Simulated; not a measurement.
## Sensitivity of the G0W0 gap of TiO2 (Anatase)

Aim: change settings of a G0W0 run on TiO2 (Anatase) and see what moves.

Method: G0W0 on PBE, plane waves, PAW.

**1. The starting structure**

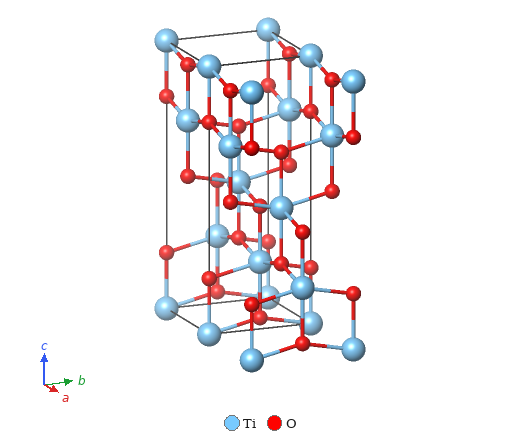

The starting structure, seen slightly off an axis (titanium blue, oxygen red). 2×1×1 cells are drawn. This picture shows the conventional cell, with its axes. Some periodic images of atoms are drawn too.

The cell and positions come from the Crystallography Open Database and are kept as given unless a step says otherwise. The default PAW set here is soft_1. Its files were made with PBE.

**2. The base run: 6×6×6 mesh, 250 empty bands, screening to 138 eV**

Now the one-shot GW correction: screening in the RPA, then the self-energy of the levels asked for.

The input, input.yaml:

```yaml
crystal:
  lattice:
    - [-1.8921, 1.8921, 4.7573]
    - [1.8921, -1.8921, 4.7573]
    - [1.8921, 1.8921, -4.7573]
  atoms:
    - { symbol: Ti, position: [0.0, 0.0, 0.0] }
    - { symbol: Ti, position: [0.75, 0.25, 0.5] }
    - { symbol: O, position: [0.2081, 0.2081, 0.0] }
    - { symbol: O, position: [0.9581, 0.4581, 0.5] }
    - { symbol: O, position: [0.5419, 0.0419, 0.5] }
    - { symbol: O, position: [0.7919, 0.7919, 0.0] }
kpoints:
  mp_grid: { grid: [6, 6, 6] }
hamiltonian:
  xc: pbe
  pseudopotentials: { kind: paw, paw: { folder: "./paw" } }
scf:
  occupations: { method: fixed }
gw:
  n_empty_bands: 250
  ecut_chi: 138
  qp_bands: [v2, c2]
  qp_kpoints: band_edges
  screening: { model: contour_deformation }
```

Command:

```sh
$ dft run input.yaml --threads 3 --pin off --max-ram 92160MiB --backend cuda --events-out ev --progress --plain --runs-dir out --devices 1 --max-vram 13GiB
```

Numbers of over 12 decimals in the logs are rounded to 6 here.

Log:

```text
GPUs: using 1 of 1 available (devices: 1).
Engine: dft, x86_64-unknown-linux-gnu
Pseudopotentials: kind: paw
Pseudopotential: Ti, paw, valence charge 12, recommended cutoff 420 eV (normal), <dir>
Pseudopotential: O, paw, valence charge 6, recommended cutoff 420 eV (normal), <dir>
Functional definition: PBE
  parameter kappa = 0.804
  parameter beta = 0.066725
  exchange = pbe_x(kappa = kappa, mu = beta*pi^2/3)
  correlation = pbe_c(beta = beta)
device memory: the entry about to start is reckoned to put 1.2 GiB on a device that reports 61.4 GiB free (of which the cap on the GPU budget leaves the run 13.0 GiB)
GPU FFT provider: cuFFT
GPU libraries: cuBLAS 13.8.2, cuFFT 12.4.0, cuSOLVER 12.3.4
Crystal: 6 atoms, lattice volume = 68.125 Å³
Basis set: ecut = 420 eV, 1315 PW (Γ)
Bands: 30, of which v1, the nominal top of the filled ones, is band 24 counted from 1 (23 counted from 0)
Symmetry: 16 space group operations
Space group: I41/amd (ITA 141), of the structure as read, at distance tolerance 4.1e-5 Å
k-points: 30 of 216
Non-local potential: Ti, projectors of the file, l = 0: 3, l = 1: 2, l = 2: 3, l = 3: 1
Non-local potential: O, projectors of the file, l = 0: 2, l = 1: 2, l = 2: 1
PAW form: soft (Blöchl's): semilocal exchange-correlation on the pseudo side does not see the compensation charge
PAW one-centre angular grid: Ti, 590 points (default); XC on 64 Gauss nodes
PAW one-centre angular grid: O, 110 points (default); XC on 64 Gauss nodes
Initial density: superposition of atomic densities (chi_scale 0.1, normalization cell, long waves kept (reshape's long-wave potential 0.00 eV rms))
Initial wavefunctions: pseudopotential atomic-orbital guess
GPU buffer pool allocated for 64000 grid points (all kernels)
GPU transforms: local potential and band sums: pruned to the plane-wave sphere, on 40×40×40
Functional: x = pbe(κ = 0.804, μ = 0.219515), c = pbe(β = 0.066725)
SCF iter   1: F=—  HF=-7277.933441 eV  |F-HF|=—  |Δ(HF+E_count)|=         —  Δρ=6.36e-2  dr2=2.96e0  ethr=3.10e-3  ⟨swp⟩=4.1  Hψ=2978  notcnv=0  defer=72
preconditioner: auto → none  [insulator: Δε(μ)=2.403 eV  Ē_g=9.848 eV  n_scr=14 (ndim 8)  ℏωp=25.4 eV  f_vac=0.000  ε∞_Penn≈7.7]
SCF iter   2: F=—  HF=-7277.724738 eV  |F-HF|=—  |Δ(HF+E_count)|=   2.09e-1  Δρ=6.16e-2  dr2=2.05e0  ethr=3.10e-3  ⟨swp⟩=2.0  Hψ=1740  notcnv=0  defer=60
SCF iter   3: F=—  HF=-7277.596903 eV  |F-HF|=—  |Δ(HF+E_count)|=   1.28e-1  Δρ=3.58e-2  dr2=9.55e-1  ethr=3.10e-3  ⟨swp⟩=2.6  Hψ=1472  notcnv=0  defer=84
SCF iter   4: F=—  HF=-7277.503864 eV  |F-HF|=—  |Δ(HF+E_count)|=   9.30e-2  Δρ=1.83e-2  dr2=2.50e-1  ethr=1.99e-3  ⟨swp⟩=2.0  Hψ=1252  notcnv=0  defer=68
[...]
E_band       = -458.623342
  E_kinetic    = 1233.815598
  E_local      = -3678.992220  (includes V_loc(G=0)·N_el)
  E_nonlocal   = 323.329800
  E_hartree    = 1417.838785
  E_xc         = -520.828819
  E_vxc        = -659.145508  (∫ρ·V_xc dr)
  E_paw        = -2730.456885  (= ΣΔE_a)
  E_vpaw       = -513.310074  (= ΣTr[D̂ρ^β])
  E_aug_tail   = 0.002934  (compensation charges beyond the density's cutoff)
  E_ewald      = -3322.195552
  E_smearing   = -0.000000  (= −TS)
  E_closure    = -0.000000  (closes the sum)
  Σ components = -7277.486360   (vs F -7277.486360, Δ=0.00e0)
--- Band table (eV; the first three rows and the last of 30) ---
  k-point 0: bands = [... 20 lower, 6.5065, 6.5065, 6.7912, 6.7912, 9.3879, 10.1274, 11.2674, 11.2674, ... 2 higher]
  k-point 1: bands = [... 20 lower, 5.9276, 6.0996, 6.6121, 7.0021, 10.2271, 10.3299, 10.5242, 10.9644, ... 2 higher]
  k-point 2: bands = [... 20 lower, 5.1935, 6.3150, 6.6731, 7.1513, 10.3384, 10.5988, 10.7619, 11.0926, ... 2 higher]
  k-point 29: bands = [... 20 lower, 6.0020, 6.0020, 7.1396, 7.1396, 9.7448, 9.7448, 11.0455, 11.0455, ... 2 higher]
--- G₀W₀: contour deformation, 7 samples at zero and on the imaginary axis and 2 off it, 216 q-points, 250 empty bands' worth ---
  eigenvalues of the whole cell's RPA ε∞ on this k-mesh (on a slab, of 1 + 4πα/V) = 6.0199, 6.5695, 6.5695; static W/v taken at q = 0 is 0.155349
  gw.qp_kpoints: band_edges: 24 of 30 stored k-points solved, in 1 pass; an edge of the gap read off the rows below is read off those points alone
    valence top: of the k-points left out ik 7 came nearest to being solved in a further pass, in band 24 (counted from 1, as in the quasiparticle table): it holds the edge there only if its correction is more favourable than any solved in that band by at least 0.524 eV; those differ by 0.067 eV
    conduction bottom: of the k-points left out ik 27 came nearest to being solved in a further pass, in band 25 (counted from 1, as in the quasiparticle table): it holds the edge there only if its correction is more favourable than any solved in that band by at least 0.884 eV; those differ by 0.158 eV
    ik  band        ε_KS         Σx   Σc(E_QP)       V_xc       Z   E_QP_lin       E_QP  E_QP is
     0    23      6.7912   -25.3257     4.6885   -20.3302  0.7016     6.4821     6.4842  root
     0    24      6.7912   -25.3257     4.6885   -20.3302  0.7016     6.4821     6.4842  root
     0    25      9.3879   -13.0768    -6.5392   -20.7944  0.7306    10.5933    10.5663  root
     0    26     10.1274   -13.4554    -7.3979   -22.1390  0.7100    11.4543    11.4131  root
     1    23      6.6121   -25.8920     4.6651   -20.8977  0.7112     6.2806     6.2829  root
     1    24      7.0021   -25.7484     4.6396   -20.8083  0.7088     6.6997     6.7016  root
     1    25     10.2271   -13.3659    -7.4451   -22.0972  0.7101    11.5549    11.5133  root
     1    26     10.3299   -14.3026    -6.4569   -21.9284  0.7107    11.5310    11.4989  root
[...]
29    23      7.1396   -26.1480     4.5019   -21.3832  0.7145     6.8754     6.8767  root
    29    24      7.1396   -26.1480     4.5019   -21.3832  0.7145     6.8754     6.8767  root
    29    25      9.7448   -13.2315    -6.9481   -21.4122  0.7213    11.0108    10.9774  root
    29    26      9.7448   -13.2315    -6.9481   -21.4122  0.7213    11.0108    10.9774  root
[key lines of the parts left out:]
SCF converged after 8 iterations
Free energy (F): -7277.486360 eV
Fermi energy:    7.218375 eV
```

Elapsed: 79 s, on 1 × NVIDIA H100 80GB HBM3 (shared by 6 runs) with 3 threads of AMD EPYC 7R13 (Zen 3), shared host; peak memory 1.6 GiB; 2.2 min of CPU time.

Reading the cycles: dr2 is the Hartree energy of the density residual (eV), the measure of convergence; HF is the Harris–Foulkes estimate of the energy, which meets the free energy F at convergence.

Numbers from this step:

```
bands summed                                 : 274
RPA ε∞ on this mesh (eigenvalues)            : 6.020, 6.570, 6.570
plane waves in the screening matrix          : 253
q-points in the mesh                         : 216
G0W0 gap on the mesh                         : 3.614 eV
k of the valence top                         : 0, 0, -0.5
k of the conduction bottom                   : 0, 0, 0
starting gap on the mesh                     : 2.170 eV
Z at the valence top                         : 0.7087
Z at the conduction bottom                   : 0.7306
least direct G0W0 gap on the computed points : 3.944 eV
```

The gap on the mesh goes from 2.17 eV to 3.61 eV, a correction of +1.44 eV. Between the two edge states, bare exchange in place of the xc potential would open the gap by 12.59 eV, and correlation takes back 11.15 eV.

**3. Variant: wider window of levels**

Edit input.yaml of step 2 so:

```diff
@@ -20,6 +20,6 @@
 gw:
-  n_empty_bands: 250
-  ecut_chi: 138
-  qp_bands: [v2, c2]
-  qp_kpoints: band_edges
+  n_empty_bands: 154
+  ecut_chi: 100
+  qp_bands: [v8, c6]
+  qp_kpoints: [[0, 0, 0]]
   screening: { model: contour_deformation }
```

Log:

```text
GPUs: using 1 of 1 available (devices: 1).
[...]
GPU FFT provider: cuFFT
GPU libraries: cuBLAS 13.8.2, cuFFT 12.4.0, cuSOLVER 12.3.4
Crystal: 6 atoms, lattice volume = 68.125 Å³
Basis set: ecut = 420 eV, 1315 PW (Γ)
Bands: 30, of which v1, the nominal top of the filled ones, is band 24 counted from 1 (23 counted from 0)
[... 1 set-up line as in the run before ...]
[...]
k-points: 30 of 216
[...]
GPU buffer pool allocated for 64000 grid points (all kernels)
[...]
SCF iter   1: F=—  HF=-7277.933441 eV  |F-HF|=—  |Δ(HF+E_count)|=         —  Δρ=6.36e-2  dr2=2.96e0  ethr=3.10e-3  ⟨swp⟩=4.1  Hψ=2978  notcnv=0  defer=72
[...]
SCF iter   8: F=-7277.486360 eV  HF=-7277.486359 eV  |F-HF|=1.64e-8  |Δ(HF+E_count)|=   9.29e-7  Δρ=6.41e-6  dr2=9.99e-9  ethr=2.08e-10  ⟨swp⟩=8.4  Hψ=3173  notcnv=0
SCF 1 converged in 8 iterations: F = -7277.486360 eV  dr2 = 9.99e-9
[...]
NSCF: frozen V_eff on 30 k-points, pencils in batches of 32, up to order 120
[...]
NSCF: frozen V_eff on 30 k-points
G₀W₀ screening: q 1/30
[... further progress lines ...]
[...]
SCF converged after 8 iterations
Free energy (F): -7277.486360 eV
[...]
Internal energy: -7277.486360 eV  (E = F + TS)
E sigma→0 (E₀):  -7277.486360 eV
Fermi energy:    7.218375 eV
[...]
--- Band table (eV; the first three rows and the last of 30) ---
  k-point 0: bands = [... 20 lower, 6.5065, 6.5065, 6.7912, 6.7912, 9.3879, 10.1274, 11.2674, 11.2674, ... 2 higher]
  k-point 1: bands = [... 20 lower, 5.9276, 6.0996, 6.6121, 7.0021, 10.2271, 10.3299, 10.5242, 10.9644, ... 2 higher]
  k-point 2: bands = [... 20 lower, 5.1935, 6.3150, 6.6731, 7.1513, 10.3384, 10.5988, 10.7619, 11.0926, ... 2 higher]
  k-point 29: bands = [... 20 lower, 6.0020, 6.0020, 7.1396, 7.1396, 9.7448, 9.7448, 11.0455, 11.0455, ... 2 higher]
[...]
0    17      5.1829   -24.2056     5.0643   -18.8482  0.6819     4.8869     4.8899  root
     0    18      5.1829   -24.2056     5.0643   -18.8482  0.6819     4.8869     4.8899  root
     0    19      5.2370   -25.5740     5.2659   -20.0272  0.6946     4.9538     4.9560  root
     0    20      6.4963   -26.0784     4.6146   -21.3497  0.7168     6.3820     6.3822  root
     0    21      6.5065   -26.3119     4.2704   -21.9854  0.7248     6.4505     6.4505  root
     0    22      6.5065   -26.3119     4.2704   -21.9854  0.7248     6.4505     6.4505  root
     0    23      6.7912   -25.3257     4.8223   -20.3302  0.7056     6.6174     6.6180  root
     0    24      6.7912   -25.3257     4.8223   -20.3302  0.7056     6.6174     6.6180  root
     0    25      9.3879   -13.0768    -6.3876   -20.7944  0.7328    10.7531    10.7179  root
     0    26     10.1274   -13.4554    -7.2371   -22.1390  0.7126    11.6271    11.5738  root
     0    27     11.2674   -14.3153    -7.1167   -22.7989  0.6949    12.6943    12.6342  root
     0    28     11.2674   -14.3153    -7.1167   -22.7989  0.6949    12.6943    12.6342  root
     0    29     11.2905   -14.5156    -7.1615   -23.0790  0.6904    12.7566    12.6924  root
     0    30     11.2905   -14.5156    -7.1615   -23.0790  0.6904    12.7566    12.6924  root
```

It took 41 s on 1 × NVIDIA H100 80GB HBM3 (shared by 6 runs) with 3 threads; peak memory 1.2 GiB.

Absolute levels on the run's own zero. QP, by row:

```csv
k index,band,KS (eV),Sigma_x (eV),Sigma_c (eV),Vxc (eV),Z,QP linearised (eV),QP (eV),source,doubts
0,17,5.183,-24.21,5.064,-18.85,0.6819,4.887,4.89,root,
0,18,5.183,-24.21,5.064,-18.85,0.6819,4.887,4.89,root,
0,19,5.237,-25.57,5.266,-20.03,0.6946,4.954,4.956,root,
0,20,6.496,-26.08,4.615,-21.35,0.7168,6.382,6.382,root,
0,21,6.506,-26.31,4.27,-21.99,0.7248,6.45,6.45,root,
0,22,6.506,-26.31,4.27,-21.99,0.7248,6.45,6.45,root,
0,23,6.791,-25.33,4.822,-20.33,0.7056,6.617,6.618,root,
0,24,6.791,-25.33,4.822,-20.33,0.7056,6.617,6.618,root,
0,25,9.388,-13.08,-6.388,-20.79,0.7328,10.75,10.72,root,
0,26,10.13,-13.46,-7.237,-22.14,0.7126,11.63,11.57,root,
0,27,11.27,-14.32,-7.117,-22.8,0.6949,12.69,12.63,root,
0,28,11.27,-14.32,-7.117,-22.8,0.6949,12.69,12.63,root,
0,29,11.29,-14.52,-7.162,-23.08,0.6904,12.76,12.69,root,
0,30,11.29,-14.52,-7.162,-23.08,0.6904,12.76,12.69,root,
```

Against the base:

```csv
setting,base,variant
empty bands,250,154
screening cutoff (eV),138,100
levels asked,v2 to c2,v8 to c6
points asked,band edges,"[[0, 0, 0]]"
```

**4. Outcome**

| Item | Value |
| --- | --- |
| base | 3.61 eV, 79 s |
| wider window of levels | direct gap at the listed points 4.10 eV, 41 s |

What this shows: Wider window of levels: only the listed points were computed; the least direct gap there is 4.10 eV, with empty bands, screening cutoff, levels asked and points asked changed against the base. All runs here use a coarse mesh and modest cutoffs; they test settings and are not final values.

[Paths, hosts, dates, memory and timing lines, banners, echoed tables and standing remarks are left out of the program output.]

[Logs are printed without paths, hosts, clocks, repeated set-up lines and the standing remarks that a program may print on its own settings, such as how far it seeks lower states.]

[Runs of the session that timed out or met a known fault of the program may be left out.]

[Cells called generated may have been cut or substituted from an entry of the Crystallography Open Database or the Materials Project.]

[Hosts, paths, dates, database ids (printed as entryN), source tags and the programs' standing remarks are cut or masked in the printed files.]
